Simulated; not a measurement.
# K: other elements on the same sites, part 2 of 3

The structure type of K is kept and its elements are changed: K → Cu. Wanted are volume, gap and formation energy of each.

DFT PBE+D3(BJ), scalar-relativistic, plane waves, PAW.

## Step 8: A loose first relaxation (Cu)

input.yaml

```yaml
crystal:
  lattice:
    - [3.4237831379, 0.0, 0.0]
    - [-1.711891569, 2.9650831745, 0.0]
    - [0.0, 0.0, 11.1382125491]
  atoms:
    - { symbol: Cu, position: [0.0, 0.0, 0.0] }
    - { symbol: Cu, position: [0.3333333333, 0.6666666667, 0.75] }
    - { symbol: Cu, position: [0.0, 0.0, 0.5] }
    - { symbol: Cu, position: [0.6666666667, 0.3333333333, 0.25] }
basis:
  ecutwfc: 420
kpoints:
  mp_grid: { grid: [6, 6, 2] }
hamiltonian:
  xc: pbe
  dispersion: d3bj
scf:
  occupations: { method: gaussian, width: 0.1 }
output:
  forces: true
  stress: true
  eigenvalues: true
relax:
  adjacent_minimum: "off"
  f_tol: 0.05
  max_steps: 60
  cell: { stress_tol: 0.5 }
```

Launch:

```
dft run input.yaml --threads 1 --pin off --max-ram 2560MiB --backend cpu --events-out ev --progress --plain --runs-dir out
```

Standard output:

```text
Warning: RAYON_NUM_THREADS=1 ignored (pool sized by the plan → 1); use --threads N
Engine: dft, x86_64-unknown-linux-gnu
Pseudopotentials: kind: paw
Pseudopotential: Cu, paw, valence charge 19, recommended cutoff 420 eV (normal), Cu.paw
Functional definition: PBE
  parameter kappa = 0.804
  parameter beta = 0.06672455060314922
  exchange = pbe_x(kappa = kappa, mu = beta*pi^2/3)
  correlation = pbe_c(beta = beta)
Crystal: 4 atoms, lattice volume = 113.073 Å³
Basis set: ecut = 420 eV, 2197 PW (Γ), exchange–correlation on 48×48×150 points (8 copies of the dense FFT grid, shifted against one another)
Bands: 46, of which v1, the nominal top of the filled ones, is band 38 counted from 1 (37 counted from 0)
Symmetry: 24 space group operations
Space group: P63/mmc (ITA 194), of the structure as read, at distance tolerance 4.8e-5 Å
k-points: 14 of 72
Non-local potential: Cu, projectors of the file, l = 0: 3, l = 1: 2, l = 2: 3, l = 3: 1
PAW form: soft (Blöchl's): semilocal exchange-correlation on the pseudo side does not see the compensation charge
PAW one-centre angular grid: Cu, 590 points (default); XC on 64 Gauss nodes
Initial density: superposition of atomic densities (neutral atoms: chi_scale 0, normalization atom), corrected by the library's trained network
Initial wavefunctions: pseudopotential atomic-orbital guess
Functional: x = pbe(κ = 0.804, μ = 0.2195149727645171), c = pbe(β = 0.06672455060314922)
SCF iter   1: F=—  HF=-26495.518684 eV  |F-HF|=—  |Δ(HF+E_count)|=         —  Δρ=1.23e-3  dr2=1.22e-3  ethr=1.77e-3  ⟨swp⟩=5.9  Hψ=2217  notcnv=0  defer=8
preconditioner: auto → LDOS  [insulator: Δε(μ)=0.438 eV  Ē_g=5.764 eV  σ=0.100 eV  W_gap=0.96  n_scr=38 (ndim 8)  ℏωp=23.2 eV  f_vac=0.020  D(μ)=0.84/eV (n_scr^D=4)  ε∞_Penn≈17.2  β→1.0]
SCF iter   2: F=—  HF=-26495.520111 eV  |F-HF|=—  |Δ(HF+E_count)|=   1.43e-3  Δρ=3.90e-3  dr2=1.03e-2  ethr=1.60e-6  ⟨swp⟩=2.4  Hψ=1293  notcnv=0  defer=10
SCF iter   3: F=—  HF=-26495.518331 eV  |F-HF|=—  |Δ(HF+E_count)|=   1.78e-3  Δρ=1.05e-3  dr2=7.40e-4  ethr=1.60e-6  ⟨swp⟩=2.0  Hψ=1139  notcnv=0  defer=10
SCF iter   4: F=—  HF=-26495.518143 eV  |F-HF|=—  |Δ(HF+E_count)|=   1.88e-4  Δρ=1.01e-4  dr2=6.93e-6  ethr=9.73e-7  ⟨swp⟩=2.0  Hψ=897  notcnv=0  defer=10
SCF iter   5: F=—  HF=-26495.518139 eV  |F-HF|=—  |Δ(HF+E_count)|=   4.52e-6  Δρ=1.92e-4  dr2=2.76e-5  ethr=9.11e-9  ⟨swp⟩=2.0  Hψ=1139  notcnv=0  defer=10
SCF iter   6: F=—  HF=-26495.518134 eV  |F-HF|=—  |Δ(HF+E_count)|=   4.49e-6  Δρ=3.26e-5  dr2=7.92e-7  ethr=9.11e-9  ⟨swp⟩=2.0  Hψ=899  notcnv=0  defer=10
SCF iter   7: F=-26495.518134 eV  HF=-26495.518134 eV  |F-HF|=1.66e-8  |Δ(HF+E_count)|=   1.57e-7  Δρ=4.64e-6  dr2=1.23e-8  ethr=1.32e-10  ⟨swp⟩=7.1  Hψ=2623  notcnv=0
WARN: dispersion: an atom stands within reach of a switch of its C6 between two reference coordination numbers of its element: through that C6 alone, e_disp changes by 0.025 eV or more while the distances to its neighbours run over a stretch of 0.05 Å that contains this geometry (sites counted from 0 in the run's list of atoms or, in a supercell that it derives, in that cell's: here a list of 4) — site 0 (Cu): coordination number 0.402 (about 0.33 to 0.47 with every neighbour 0.05 Å farther or nearer), switch near 0.479 between the references 0.000 (weight 0.64) and 0.958 (weight 0.36), e_disp changing by some 0.03 eV; site 1 (Cu): coordination number 0.402 (about 0.33 to 0.47 with every neighbour 0.05 Å farther or nearer), switch near 0.479 between the references 0.000 (weight 0.64) and 0.958 (weight 0.36), e_disp changing by some 0.03 eV; site 2 (Cu): coordination number 0.402 (about 0.33 to 0.47 with every neighbour 0.05 Å farther or nearer), switch near 0.479 between the references 0.000 (weight 0.64) and 0.958 (weight 0.36), e_disp changing by some 0.03 eV; site 3 (Cu): coordination number 0.402 (about 0.33 to 0.47 with every neighbour 0.05 Å farther or nearer), switch near 0.479 between the references 0.000 (weight 0.64) and 0.958 (weight 0.36), e_disp changing by some 0.03 eV; some 0.12 eV in sum. This is how the published method behaves, and the energy and the forces stay consistent. Where you compare this geometry's total energy with another's, compare their components.e_disp too, and, where the geometries are yours to choose, keep both on one side of the switch, which a site's coordination number tells: a relaxation that ends in reach of it can search the other side under relax.adjacent_minimum: search, except where no move that the cell, the constraints and the symmetry allow carries the atom there
SCF 1 converged in 7 iterations: F = -26495.518134 eV  dr2 = 1.23e-8
relax step   1: F+E_penalty+E_count = -26495.51813425 eV  Δ(F+E_penalty+E_count) = +0.000e0 eV  max|allowed force component| = 3.701e-17 eV/Å  Δτ_max = 0.0000 Å  P = -11.390 GPa  Ω = 113.073 Å³  (7 SCF iters, dr2 threshold 1.00e-7 eV, accepted)
Crystal: 4 atoms, lattice volume = 98.562 Å³
Basis set: ecut = 420 eV, 1955 PW (Γ), exchange–correlation on 48×48×150 points (8 copies of the dense FFT grid, shifted against one another)
Initial density: handed on by an earlier stage of this run
Initial wavefunctions: those handed on with the density
iter 1 solved again at ethr=6.30e-4 eV; its pass at ethr=3.10e-3 eV (dr2=4.79e-1 eV) is discarded
SCF iter   1: F=—  HF=-26496.650206 eV  |F-HF|=—  |Δ(HF+E_count)|=         —  Δρ=2.63e-2  dr2=4.77e-1  ethr=6.30e-4  ⟨swp⟩=1.1  Hψ=2795  notcnv=0
preconditioner: auto → Resta (q_TF=auto, 2.613 Å⁻¹)  ε∞=17.7  [insulator: Δε(μ)=0.470 eV  Ē_g=6.071 eV  σ=0.100 eV  W_gap=0.96  n_scr=38 (ndim 8)  ℏωp=24.8 eV  f_vac=0.005  D(μ)=0.84/eV (n_scr^D=4)  ε∞_Penn≈17.7]
SCF iter   2: F=—  HF=-26496.581554 eV  |F-HF|=—  |Δ(HF+E_count)|=   6.87e-2  Δρ=5.67e-3  dr2=3.73e-2  ethr=6.28e-4  ⟨swp⟩=2.0  Hψ=995  notcnv=0
SCF iter   3: F=—  HF=-26496.573042 eV  |F-HF|=—  |Δ(HF+E_count)|=   8.51e-3  Δρ=3.76e-3  dr2=1.62e-2  ethr=4.91e-5  ⟨swp⟩=1.0  Hψ=708  notcnv=0
SCF iter   4: F=—  HF=-26496.570571 eV  |F-HF|=—  |Δ(HF+E_count)|=   2.47e-3  Δρ=8.01e-4  dr2=7.03e-4  ethr=2.13e-5  ⟨swp⟩=2.4  Hψ=832  notcnv=0
SCF iter   5: F=—  HF=-26496.571094 eV  |F-HF|=—  |Δ(HF+E_count)|=   5.22e-4  Δρ=1.68e-4  dr2=2.67e-5  ethr=9.25e-7  ⟨swp⟩=2.0  Hψ=931  notcnv=0
SCF iter   6: F=—  HF=-26496.571114 eV  |F-HF|=—  |Δ(HF+E_count)|=   2.06e-5  Δρ=1.37e-4  dr2=1.25e-5  ethr=3.51e-8  ⟨swp⟩=2.0  Hψ=1053  notcnv=0
SCF iter   7: F=—  HF=-26496.571113 eV  |F-HF|=—  |Δ(HF+E_count)|=   1.60e-6  Δρ=3.15e-5  dr2=9.76e-7  ethr=1.65e-8  ⟨swp⟩=2.0  Hψ=911  notcnv=0
SCF iter   8: F=-26496.571113 eV  HF=-26496.571113 eV  |F-HF|=7.71e-8  |Δ(HF+E_count)|=   6.03e-7  Δρ=1.15e-5  dr2=1.52e-7  ethr=5.26e-10  ⟨swp⟩=6.8  Hψ=2403  notcnv=0
WARN: dispersion: an atom stands within reach of a switch of its C6 between two reference coordination numbers of its element: through that C6 alone, e_disp changes by 0.025 eV or more while the distances to its neighbours run over a stretch of 0.05 Å that contains this geometry (sites counted from 0 in the run's list of atoms or, in a supercell that it derives, in that cell's: here a list of 4) — site 0 (Cu): coordination number 0.703 (about 0.57 to 0.83 with every neighbour 0.05 Å farther or nearer), switch near 0.479 between the references 0.958 (weight 0.85) and 0.000 (weight 0.15), e_disp changing by some 0.04 eV; site 1 (Cu): coordination number 0.703 (about 0.57 to 0.83 with every neighbour 0.05 Å farther or nearer), switch near 0.479 between the references 0.958 (weight 0.85) and 0.000 (weight 0.15), e_disp changing by some 0.04 eV; site 2 (Cu): coordination number 0.703 (about 0.57 to 0.83 with every neighbour 0.05 Å farther or nearer), switch near 0.479 between the references 0.958 (weight 0.85) and 0.000 (weight 0.15), e_disp changing by some 0.04 eV; site 3 (Cu): coordination number 0.703 (about 0.57 to 0.83 with every neighbour 0.05 Å farther or nearer), switch near 0.479 between the references 0.958 (weight 0.85) and 0.000 (weight 0.15), e_disp changing by some 0.04 eV; some 0.16 eV in sum. This is how the published method behaves, and the energy and the forces stay consistent. Where you compare this geometry's total energy with another's, compare their components.e_disp too, and, where the geometries are yours to choose, keep both on one side of the switch, which a site's coordination number tells: a relaxation that ends in reach of it can search the other side under relax.adjacent_minimum: search, except where no move that the cell, the constraints and the symmetry allow carries the atom there
SCF 2 converged in 8 iterations: F = -26496.571113 eV  dr2 = 1.52e-7
relax step   2: F+E_penalty+E_count = -26496.57111340 eV  Δ(F+E_penalty+E_count) = -1.053e0 eV  max|allowed force component| = 1.156e-17 eV/Å  Δτ_max = 0.0000 Å  P = -13.735 GPa  Ω = 98.562 Å³  energy of the carried Pulay correction = +4.916e-3 eV  (8 SCF iters, dr2 threshold 4.00e-7 eV, accepted)
Crystal: 4 atoms, lattice volume = 85.197 Å³
Basis set: ecut = 420 eV, 1653 PW (Γ), exchange–correlation on 48×48×150 points (8 copies of the dense FFT grid, shifted against one another)
iter 1 solved again at ethr=8.66e-4 eV; its pass at ethr=3.10e-3 eV (dr2=6.58e-1 eV) is discarded
SCF iter   1: F=—  HF=-26498.158158 eV  |F-HF|=—  |Δ(HF+E_count)|=         —  Δρ=3.35e-2  dr2=6.57e-1  ethr=8.66e-4  ⟨swp⟩=1.2  Hψ=2798  notcnv=0
preconditioner: auto → Resta (q_TF=auto, 2.677 Å⁻¹)  ε∞=16.9  [insulator: Δε(μ)=0.352 eV  Ē_g=6.693 eV  σ=0.100 eV  W_gap=0.96  n_scr=38 (ndim 8)  ℏωp=26.7 eV  f_vac=0.000  D(μ)=0.84/eV (n_scr^D=4)  ε∞_Penn≈16.9]
SCF iter   2: F=—  HF=-26498.062382 eV  |F-HF|=—  |Δ(HF+E_count)|=   9.58e-2  Δρ=7.27e-3  dr2=4.92e-2  ethr=8.65e-4  ⟨swp⟩=2.0  Hψ=999  notcnv=0
SCF iter   3: F=—  HF=-26498.049590 eV  |F-HF|=—  |Δ(HF+E_count)|=   1.28e-2  Δρ=4.78e-3  dr2=2.11e-2  ethr=6.47e-5  ⟨swp⟩=1.2  Hψ=720  notcnv=0
SCF iter   4: F=—  HF=-26498.046058 eV  |F-HF|=—  |Δ(HF+E_count)|=   3.53e-3  Δρ=9.73e-4  dr2=8.13e-4  ethr=2.78e-5  ⟨swp⟩=2.2  Hψ=812  notcnv=0
SCF iter   5: F=—  HF=-26498.046672 eV  |F-HF|=—  |Δ(HF+E_count)|=   6.15e-4  Δρ=2.22e-4  dr2=3.68e-5  ethr=1.07e-6  ⟨swp⟩=2.0  Hψ=932  notcnv=0
SCF iter   6: F=—  HF=-26498.046708 eV  |F-HF|=—  |Δ(HF+E_count)|=   3.60e-5  Δρ=1.95e-4  dr2=2.10e-5  ethr=4.85e-8  ⟨swp⟩=2.0  Hψ=1013  notcnv=0
SCF iter   7: F=—  HF=-26498.046705 eV  |F-HF|=—  |Δ(HF+E_count)|=   3.64e-6  Δρ=3.45e-5  dr2=8.29e-7  ethr=2.76e-8  ⟨swp⟩=2.0  Hψ=909  notcnv=0
SCF iter   8: F=-26498.046705 eV  HF=-26498.046705 eV  |F-HF|=7.23e-8  |Δ(HF+E_count)|=   4.43e-7  Δρ=1.30e-5  dr2=1.55e-7  ethr=5.26e-10  ⟨swp⟩=6.6  Hψ=2408  notcnv=0
SCF 3 converged in 8 iterations: F = -26498.046705 eV  dr2 = 1.55e-7
relax step   3: F+E_penalty+E_count = -26498.04670532 eV  Δ(F+E_penalty+E_count) = -1.476e0 eV  max|allowed force component| = 1.128e-17 eV/Å  Δτ_max = 0.0000 Å  P = -20.472 GPa  Ω = 85.197 Å³  energy of the carried Pulay correction = +1.008e-2 eV  (8 SCF iters, dr2 threshold 4.00e-7 eV, accepted)
[... 13 lines left out ...]
relax step   4: F+E_penalty+E_count = -26499.72108958 eV  Δ(F+E_penalty+E_count) = -1.674e0 eV  max|allowed force component| = 1.706e-17 eV/Å  Δτ_max = 0.0000 Å  P = -22.997 GPa  Ω = 73.000 Å³  energy of the carried Pulay correction = +1.545e-2 eV  (8 SCF iters, dr2 threshold 4.00e-7 eV, accepted)
[... 13 lines left out ...]
relax step   5: F+E_penalty+E_count = -26501.32402845 eV  Δ(F+E_penalty+E_count) = -1.603e0 eV  max|allowed force component| = 6.361e-18 eV/Å  Δτ_max = 0.0000 Å  P = -22.944 GPa  Ω = 62.023 Å³  energy of the carried Pulay correction = +2.090e-2 eV  (8 SCF iters, dr2 threshold 4.00e-7 eV, accepted)
[... 13 lines left out ...]
relax step   6: F+E_penalty+E_count = -26502.62744216 eV  Δ(F+E_penalty+E_count) = -1.303e0 eV  max|allowed force component| = 2.544e-17 eV/Å  Δτ_max = 0.0000 Å  P = -15.264 GPa  Ω = 51.755 Å³  energy of the carried Pulay correction = +2.662e-2 eV  (8 SCF iters, dr2 threshold 4.00e-7 eV, accepted)
[... 13 lines left out ...]
relax step   7: F+E_penalty+E_count = -26502.92293151 eV  Δ(F+E_penalty+E_count) = -2.955e-1 eV  max|allowed force component| = 1.850e-17 eV/Å  Δτ_max = 0.0000 Å  P = +8.652 GPa  Ω = 43.376 Å³  energy of the carried Pulay correction = +3.177e-2 eV  (8 SCF iters, dr2 threshold 4.00e-7 eV, accepted)
[... 12 lines left out ...]
relax step   8: F+E_penalty+E_count = -26502.97531135 eV  Δ(F+E_penalty+E_count) = -5.238e-2 eV  max|allowed force component| = 1.041e-17 eV/Å  Δτ_max = 0.0000 Å  P = -0.046 GPa  Ω = 45.474 Å³  energy of the carried Pulay correction = +3.044e-2 eV  (7 SCF iters, dr2 threshold 4.00e-7 eV, accepted)
[... 13 lines left out ...]
relax step   9: F+E_penalty+E_count = -26502.97583874 eV  Δ(F+E_penalty+E_count) = -5.274e-4 eV  max|allowed force component| = 2.082e-17 eV/Å  Δτ_max = 0.0000 Å  P = -0.009 GPa  Ω = 45.468 Å³  energy of the carried Pulay correction = +3.044e-2 eV  (6 SCF iters, dr2 threshold 4.00e-7 eV, accepted)
Basis set: ecut = 420 eV, 909 PW (Γ), exchange–correlation on 36×36×120 points (8 copies of the dense FFT grid, shifted against one another)
Initial wavefunctions: pseudopotential atomic-orbital guess (no wavefunctions were taken with the density)
iter 1 solved again at ethr=1.09e-7 eV; its pass at ethr=3.10e-3 eV (dr2=8.31e-5 eV) is discarded
SCF iter   1: F=—  HF=-26502.961189 eV  |F-HF|=—  |Δ(HF+E_count)|=         —  Δρ=7.58e-4  dr2=7.28e-5  ethr=1.09e-7  ⟨swp⟩=3.1  Hψ=3745  notcnv=0
preconditioner: auto → Resta (q_TF=auto, 2.972 Å⁻¹)  ε∞=11.7  [insulator: Δε(μ)=0.154 eV  Ē_g=11.178 eV  σ=0.100 eV  W_gap=0.70  n_scr=24 (ndim 8)  ℏωp=36.5 eV  f_vac=0.000  D(μ)=3.19/eV (n_scr^D=38)  ε∞_Penn≈11.7]
SCF iter   2: F=—  HF=-26502.961271 eV  |F-HF|=—  |Δ(HF+E_count)|=   8.21e-5  Δρ=9.12e-4  dr2=1.92e-4  ethr=9.57e-8  ⟨swp⟩=2.0  Hψ=1124  notcnv=0
SCF iter   3: F=—  HF=-26502.961275 eV  |F-HF|=—  |Δ(HF+E_count)|=   4.16e-6  Δρ=1.63e-4  dr2=1.77e-6  ethr=9.57e-8  ⟨swp⟩=2.0  Hψ=931  notcnv=0
SCF iter   4: F=—  HF=-26502.961292 eV  |F-HF|=—  |Δ(HF+E_count)|=   1.67e-5  Δρ=3.26e-5  dr2=1.18e-7  ethr=2.32e-9  ⟨swp⟩=2.1  Hψ=1190  notcnv=0
SCF iter   5: F=—  HF=-26502.961294 eV  |F-HF|=—  |Δ(HF+E_count)|=   1.68e-6  Δρ=1.17e-5  dr2=1.53e-8  ethr=1.56e-10  ⟨swp⟩=2.0  Hψ=1176  notcnv=0
SCF iter   6: F=—  HF=-26502.961294 eV  |F-HF|=—  |Δ(HF+E_count)|=   6.81e-8  Δρ=7.46e-6  dr2=1.48e-8  ethr=5.26e-12  ⟨swp⟩=4.6  Hψ=2397  notcnv=0
SCF iter   7: F=-26502.961294 eV  HF=-26502.961294 eV  |F-HF|=9.09e-11  |Δ(HF+E_count)|=   2.66e-9  Δρ=1.15e-6  dr2=3.69e-10  ethr=5.26e-12  ⟨swp⟩=2.9  Hψ=2323  notcnv=0
SCF 10 converged in 7 iterations: F = -26502.961294 eV  dr2 = 3.69e-10
relax step  10: F+E_penalty+E_count = -26502.96129368 eV  Δ(F+E_penalty+E_count) = +1.455e-2 eV  max|allowed force component| = 2.660e-17 eV/Å  Δτ_max = 0.0000 Å  P = -0.023 GPa  Ω = 45.468 Å³  stress off target by 3.67e-1 GPa  SCF on the basis re-selected at this cell (its energy is not comparable with the rows above)  (7 SCF iters)
basis re-selected at this cell: Δ(F+E_penalty+E_count) = +1.455e-2 eV, ΔP = -0.014 GPa vs the last step (what re-selecting the basis moved, of the pressure what is left beyond the Pulay correction that the steps carried, after the strain that the cell walked since its last selection, with what the two solves' SCF thresholds leave and, on support functions, any second-order correction that the steps lacked; it is no measure of the basis error at this ecutwfc). The dense FFT grid was sized anew with the basis: this SCF ran on 18×18×60 points, the steps before it on 24×24×75, so part of this shift can come from that change (see relax.cell in the input reference). This SCF's stress stands 3.67e-1 GPa from its target on what of the cell is left free (relax.cell.stress_tol is 5.00e-1 GPa) and its largest allowed force component is 2.66e-17 eV/Å (relax.f_tol is 5.00e-2 eV/Å): within both
SCF converged after 7 iterations
Free energy (F): -26502.961294 eV
Harris-Foulkes:  -26502.961294 eV  (|F-HF|=9.09e-11)
Internal energy: -26502.945360 eV  (E = F + TS)
E sigma→0 (E₀):  -26502.953327 eV
Entropy (-TS):   -0.015933 eV (-3.983 meV/atom)
Fermi energy:    17.505006 eV
--- Per-component energies (eV) ---
  E_band       = -1380.450974
  E_kinetic    = 1202.083547
  E_local      = -15921.122373  (includes V_loc(G=0)·N_el)
  E_nonlocal   = 1557.812842
  E_hartree    = 7024.408218
  E_xc         = -359.758665
  E_vxc        = -464.378055  (∫ρ·V_xc dr)
  E_paw        = -6649.588404  (= ΣΔE_a)
  E_vpaw       = -1803.662748  (= ΣTr[D̂ρ^β])
  E_aug_tail   = 0.001150  (compensation charges beyond the density's cutoff)
  E_ewald      = -13354.354448
  E_disp       = -2.427228  (pairwise vdW)
  E_smearing   = -0.015933  (= −TS)
  E_closure    = 0.000000  (closes the sum)
  Σ components = -26502.961294   (vs F -26502.961294, Δ=0.00e0)
--- Forces (eV/Å), atoms counted from 1 ---
  atom   1  Cu    -0.00000000    -0.00000000     0.00000000
  atom   2  Cu     0.00000000     0.00000000     0.00000000
  atom   3  Cu    -0.00000000     0.00000000     0.00000000
  atom   4  Cu    -0.00000000    -0.00000000     0.00000000
  max |Σ_I F_I| component: 4.63e-18 eV/Å
--- Stress (GPa, compression-positive) ---
        0.149733      -0.000000       0.000000
       -0.000000       0.149733       0.000000
        0.000000       0.000000      -0.367082
  P = ⅓ Tr σ = -0.0225 GPa (-0.225 kbar)
--- Band table (eV; the first three rows and the last of 14) ---
  k-point 0: bands = ["-95.0551", "-95.0528", "-95.0213", "-95.0190", "-52.4930", "-52.4409", "-52.4116", "-52.3717", "-52.3717", "-52.3688", "-52.3688", "-52.3590", "-52.3360", "-52.3360", "-52.3331", "-52.3331", "7.9010", "10.1154", "10.1409", "12.3314", "14.2468", "14.2576", "14.4539", "14.4539", "14.4658", "14.4658", "14.5468", "14.6967", "14.6967", "14.7043", "14.7043", "15.1866", "15.1866", "15.4608", "15.4608", "15.6430", "15.6430", "15.9619", "15.9619", "16.5886", "21.7835", "30.7539", "30.7561", "38.8798", "39.5849", "39.5849"]
  k-point 1: bands = ["-95.0540", "-95.0540", "-95.0201", "-95.0201", "-52.4746", "-52.4746", "-52.3776", "-52.3776", "-52.3703", "-52.3703", "-52.3703", "-52.3703", "-52.3345", "-52.3345", "-52.3345", "-52.3345", "8.4935", "8.4935", "11.8915", "11.8915", "14.4240", "14.4240", "14.5275", "14.5275", "14.5275", "14.5275", "14.6024", "14.6024", "14.6024", "14.6024", "14.9405", "14.9405", "15.3300", "15.3300", "15.3300", "15.3300", "15.8265", "15.8265", "15.8265", "15.8265", "25.0061", "25.0061", "37.3033", "37.3033", "39.2139", "39.2139"]
  k-point 2: bands = ["-95.0520", "-95.0502", "-95.0187", "-95.0169", "-52.4828", "-52.4421", "-52.4199", "-52.3938", "-52.3804", "-52.3783", "-52.3744", "-52.3636", "-52.3567", "-52.3536", "-52.3417", "-52.3378", "8.7992", "10.8881", "10.9107", "12.8056", "13.9207", "14.0471", "14.1718", "14.2378", "14.3950", "14.5662", "14.6445", "14.7157", "14.7398", "14.9139", "14.9795", "15.0031", "15.0184", "15.0440", "15.5216", "15.6324", "15.8396", "15.8761", "15.9981", "18.8927", "22.0418", "31.3134", "31.4074", "31.9786", "33.9839", "34.0355"]
  k-point 13: bands = ["-95.0413", "-95.0413", "-95.0099", "-95.0099", "-52.4495", "-52.4495", "-52.4442", "-52.4442", "-52.4318", "-52.4318", "-52.3989", "-52.3989", "-52.3835", "-52.3835", "-52.3814", "-52.3814", "13.3474", "13.3474", "13.4485", "13.4485", "13.5108", "13.5108", "13.6502", "13.6502", "14.2454", "14.2454", "14.2901", "14.2901", "15.0943", "15.0943", "15.4102", "15.4102", "15.8489", "15.8489", "15.9547", "15.9547", "20.9443", "20.9443", "21.2598", "21.2598", "21.7441", "21.7441", "24.9642", "24.9642", "26.1978", "26.1978"]
--- Relaxed structure (9 steps of the walk, 9 accepted, 1 SCFs on fresh bases) ---
  F+E_penalty+E_count = -26502.96129368 eV   max|allowed force component| = 2.660e-17 eV/Å   (the final SCF, on the basis selected at the relaxed cell)
  cell:  # Å, volume = 45.4679 Å³
    - [2.5367553076636855, 2.1388536531242313e-11, 0.0]
    - [-1.2683776538503657, 2.196894539611067, 0.0]
    - [0.0, 0.0, 8.158626237449058]
  atoms:
    - { symbol: Cu, position: [7.106079262860602e-37, 9.514695797614795e-36, -2.4773068934235226e-36] }
    - { symbol: Cu, position: [0.33333333333333326, 0.6666666666666666, 0.7499999999999998] }
    - { symbol: Cu, position: [-8.479265457088307e-35, 4.186466151779078e-36, 0.49999999999999983] }
    - { symbol: Cu, position: [0.6666666666666667, 0.33333333333333326, 0.24999999999999992] }
```

Wall time 24 s (1 thread of Intel Xeon Platinum 8488C (Sapphire Rapids), shared host); peak memory 0.46 GiB.

The steps of the relaxation:

```
step  E - E(step 1) (eV/cell)  largest force component (eV/Å)  pressure (GPa)  volume (Å³)
   1                   0.0000                          0.0000          -11.39       113.07
   2                  -1.0530                          0.0000          -13.73        98.56
   3                  -2.5286                          0.0000          -20.47        85.20
   4                  -4.2030                          0.0000          -23.00        73.00
   5                  -5.8059                          0.0000          -22.94        62.02
   6                  -7.1093                          0.0000          -15.26        51.75
   7                  -7.4048                          0.0000            8.65        43.38
   8                  -7.4572                          0.0000           -0.05        45.47
   9                  -7.4577                          0.0000           -0.01        45.47
  10                  -7.4432                          0.0000           -0.02        45.47
```

Step 1 is the start. Step 10 repeats the geometry before it on a plane-wave basis chosen anew for that cell, so its energy need not be comparable with the rows above.

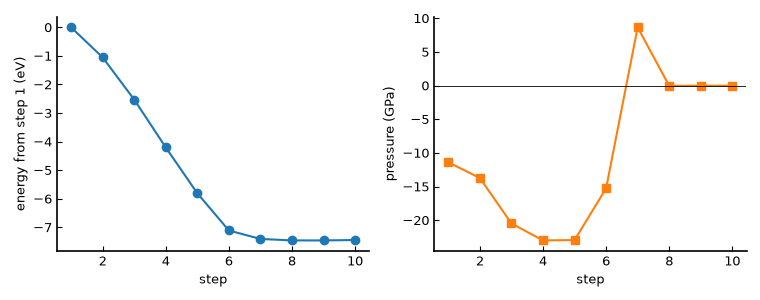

Energy and pressure along the relaxation.

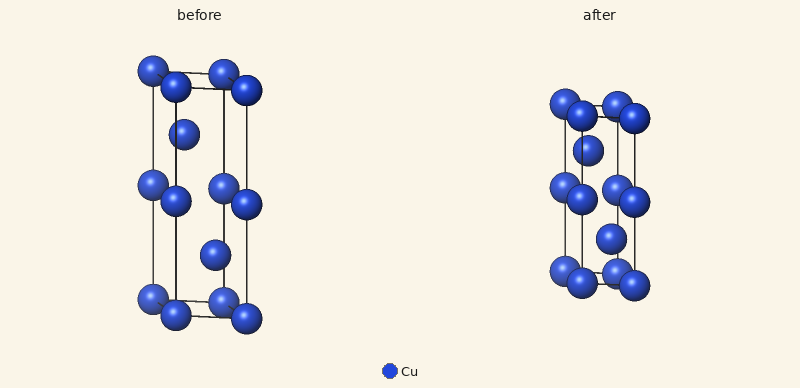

The structure before (left) and after (right) the relaxation, drawn at the same scale.

|  | before | after | change |
| --- | --- | --- | --- |
| a (Å) | 3.424 | 2.537 | -25.9 % |
| b (Å) | 3.424 | 2.537 | -25.9 % |
| c (Å) | 11.138 | 8.159 | -26.8 % |
| volume (Å³/atom) | 28.27 | 11.37 | -59.8 % |
| shortest distance (Å) | 3.415 | 2.511 | -26.5 % |
| space group (0.01 Å) | P6_3/mmc | P6_3/mmc | same |

The run keeps the 24 symmetry operations of the start, so it could not have lowered the symmetry.

[end of part 2 of 3]
